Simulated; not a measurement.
## Run report: InP, single-point calculation

InP (P6₃mc, 4 atoms in the cell), computed with DFT, PBE, plane waves, PAW, no spin polarisation.

The structure derives from a Materials Project entry. Figures and captions count atoms from 1; the log counts them from 0 in places.

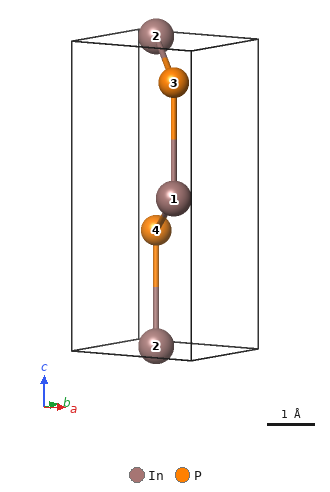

Fig. 1: The structure as given in the input (ball-and-stick view of the cell of the calculation, seen at an oblique angle; atoms are numbered from 1 in the order of the input).

### The input
```yaml
crystal:
  lattice:
    - [4.07458956, 0.0, 0.0]
    - [-2.03729478, 3.5286980689, 0.0]
    - [0.0, 0.0, 6.6972823645]
  atoms:
    - { symbol: In, position: [0.6666666667, 0.3333333333, 0.5004146736] }
    - { symbol: In, position: [0.3333333333, 0.6666666667, 0.0004146736] }
    - { symbol: P, position: [0.6666666667, 0.3333333333, 0.8745863264] }
    - { symbol: P, position: [0.3333333333, 0.6666666667, 0.3745863264] }
basis:
  ecutwfc: "800 eV"
kpoints:
  mp_grid: { grid: [12, 12, 6] }
hamiltonian:
  xc: pbe
scf:
  occupations: { method: gaussian, width: 0.02 }
output:
  forces: true
  eigenvalues: true
  stress: true
```

Hardware: 1 thread of AMD EPYC (Zen 4), 64 GiB of memory available, shared host.

Launched with:
```bash
dft run input.yaml --threads 1 --pin off --max-ram 2560MiB --backend cpu --events-out ev --progress --plain --runs-dir out
```

### What the program printed
```
Engine: dft, x86_64-unknown-linux-gnu
Pseudopotentials: kind: paw
Pseudopotential: In, paw, valence charge 13, recommended cutoff 420 eV (normal), In.paw
Pseudopotential: P, paw, valence charge 5, recommended cutoff 420 eV (normal), P.paw
Functional definition: PBE
  parameter kappa = 0.804
  parameter beta = 0.06672455060314922
  exchange = pbe_x(kappa = kappa, mu = beta*pi^2/3)
  correlation = pbe_c(beta = beta)
Crystal: 4 atoms, lattice volume = 96.294 Å³
Basis set: ecut = 800 eV, 4951 PW (Γ), exchange–correlation on 80×80×128 points (8 copies of the dense FFT grid, shifted against one another)
Bands: 22, of which v1, the nominal top of the filled ones, is band 18 counted from 1 (17 counted from 0)
Symmetry: 12 space group operations
Space group: P63mc (ITA 186), of the structure as read, at distance tolerance 4.6e-5 Å
k-points: 76 of 864 (time reversal used)
Non-local potential: In, projectors of the file, l = 0: 2, l = 1: 2, l = 2: 2, l = 3: 2
Non-local potential: P, projectors of the file, l = 0: 2, l = 1: 2, l = 2: 2
PAW form: soft (Blöchl's): semilocal exchange-correlation on the pseudo side does not see the compensation charge
PAW one-centre angular grid: In, 590 points (default); XC on 64 Gauss nodes
PAW one-centre angular grid: P, 110 points (default); XC on 64 Gauss nodes
Initial density: superposition of atomic densities (neutral atoms: chi_scale 0, normalization atom), corrected by the library's trained network
Initial wavefunctions: pseudopotential atomic-orbital guess
Functional: x = pbe(κ = 0.804, μ = 0.2195149727645171), c = pbe(β = 0.06672455060314922)
SCF iter   1: F=—  HF=-12707.815291 eV  |F-HF|=—  |Δ(HF+E_count)|=         —  Δρ=1.75e-3  dr2=6.20e-3  ethr=1.77e-3  ⟨swp⟩=8.1  Hψ=9761  notcnv=0
preconditioner: auto → Resta (q_TF=auto, 2.316 Å⁻¹)  ε∞=3.8  [insulator: Δε(μ)=1.011 eV  Ē_g=13.479 eV  σ=0.020 eV  W_gap=1.00  n_scr=22 (ndim 8)  ℏωp=22.7 eV  f_vac=0.025  D(μ)=0.00/eV (n_scr^D=0)  ε∞_Penn≈3.8]
SCF iter   2: F=—  HF=-12707.811837 eV  |F-HF|=—  |Δ(HF+E_count)|=   3.45e-3  Δρ=7.90e-4  dr2=9.77e-4  ethr=1.72e-5  ⟨swp⟩=3.0  Hψ=4175  notcnv=0
SCF iter   3: F=—  HF=-12707.811696 eV  |F-HF|=—  |Δ(HF+E_count)|=   1.40e-4  Δρ=2.54e-4  dr2=9.67e-5  ethr=2.71e-6  ⟨swp⟩=3.0  Hψ=3181  notcnv=0
SCF iter   4: F=—  HF=-12707.811760 eV  |F-HF|=—  |Δ(HF+E_count)|=   6.40e-5  Δρ=1.12e-4  dr2=1.73e-5  ethr=2.69e-7  ⟨swp⟩=2.0  Hψ=2171  notcnv=0
SCF iter   5: F=—  HF=-12707.811778 eV  |F-HF|=—  |Δ(HF+E_count)|=   1.80e-5  Δρ=2.20e-5  dr2=6.13e-7  ethr=4.80e-8  ⟨swp⟩=2.0  Hψ=2379  notcnv=0
SCF iter   6: F=-12707.811779 eV  HF=-12707.811779 eV  |F-HF|=5.63e-8  |Δ(HF+E_count)|=   7.70e-7  Δρ=3.89e-6  dr2=1.88e-8  ethr=2.78e-10  ⟨swp⟩=8.1  Hψ=8622  notcnv=0
SCF 1 converged in 6 iterations: F = -12707.811779 eV  dr2 = 1.88e-8
  greatest PAW one-centre occupation: 0.981 electrons in one spin orbital (limit 2), on the In atom at site 1 (counted from 0), in its partial waves of l = 2
```

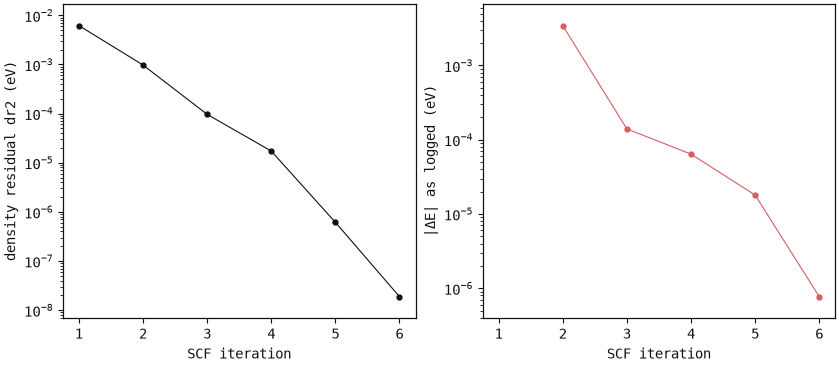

Fig. 2: Convergence of the self-consistent field: density residual dr2 and size of the energy change against the SCF iteration. The residual falls at every step.

```
SCF converged after 6 iterations
Free energy (F): -12707.811779 eV
Harris-Foulkes:  -12707.811779 eV  (|F-HF|=5.63e-8)
Internal energy: -12707.811779 eV  (E = F + TS)
E sigma→0 (E₀):  -12707.811779 eV
Fermi energy:    8.135865 eV
--- Per-component energies (eV) ---
  E_band       = -87.492019
  E_kinetic    = 630.888709
  E_local      = -2747.483689  (includes V_loc(G=0)·N_el)
  E_nonlocal   = 803.198745
  E_hartree    = 1086.307542
  E_xc         = -554.771767
  E_vxc        = -321.836469  (∫ρ·V_xc dr)
  E_paw        = -9450.573663  (= ΣΔE_a)
  E_vpaw       = -624.877762  (= ΣTr[D̂ρ^β])
  E_aug_tail   = 0.000002  (compensation charges beyond the density's cutoff)
  E_ewald      = -2475.377658
  E_smearing   = -0.000000  (= −TS)
  E_closure    = -0.000000  (closes the sum)
  Σ components = -12707.811779   (vs F -12707.811779, Δ=0.00e0)
--- Forces (eV/Å), atoms counted from 1 ---
  atom   1  In     0.00000000     0.00000000     0.00950800
  atom   2  In     0.00000000    -0.00000000     0.00950800
  atom   3  P     -0.00000000     0.00000000    -0.00949701
  atom   4  P     -0.00000000    -0.00000000    -0.00949701
  max |Σ_I F_I| component: 2.20e-5 eV/Å
--- Stress (GPa, compression-positive) ---
        6.943833       0.000000       0.000000
        0.000000       6.943833      -0.000000
        0.000000       0.000000       6.922718
  P = ⅓ Tr σ = 6.9368 GPa (69.368 kbar)
--- Band table (eV; the first three rows and the last of 76) ---
  k-point 0: bands = ["-6.8554", "-6.7110", "-6.7028", "-6.7028", "-6.6766", "-6.6766", "-6.5543", "-6.5543", "-6.5144", "-6.5144", "-4.2668", "-2.3859", "1.5853", "6.5214", "6.5214", "7.4967", "7.6233", "7.6233", "8.6482", "8.9743", "11.5735", "11.5735"]
  k-point 1: bands = ["-6.8462", "-6.7214", "-6.7015", "-6.7015", "-6.6788", "-6.6788", "-6.5512", "-6.5512", "-6.5167", "-6.5167", "-4.1817", "-2.5965", "1.9426", "6.5828", "6.5828", "6.6253", "7.5323", "7.5323", "9.0474", "9.3359", "11.6451", "11.6451"]
  k-point 2: bands = ["-6.8209", "-6.7490", "-6.6977", "-6.6977", "-6.6845", "-6.6845", "-6.5430", "-6.5430", "-6.5231", "-6.5231", "-3.9328", "-3.0584", "2.8369", "5.3198", "6.7573", "6.7573", "7.3004", "7.3004", "9.2612", "9.7890", "11.8545", "11.8545"]
  k-point 75: bands = ["-6.8798", "-6.8798", "-6.6387", "-6.6387", "-6.6319", "-6.6319", "-6.5414", "-6.5414", "-6.5366", "-6.5366", "-1.8044", "-1.8044", "1.7174", "1.7174", "4.1328", "4.1328", "6.0460", "6.0460", "10.2282", "10.2282", "12.2531", "12.2531"]
```

### Key numbers

| quantity | value |
| --- | --- |
| outcome | converged |
| space group (tolerance 0.01 Å) | P6₃mc (186) |
| electrons treated | 36 |
| free energy | −12707.8118 eV |
| Fermi energy | 8.136 eV |
| gap on the k-point mesh | 1.02 eV |
| pressure | 6.94 GPa |
| largest force (length of the vector) | 0.010 eV/Å |
| wall time | 16 s |
| peak memory | 0.68 GiB |

Settings chosen away from the usual ones: basis.ecutwfc set to 800 eV (from 420). The cell is under a pressure of 6.9 GPa at this level, so it is not at its equilibrium volume.
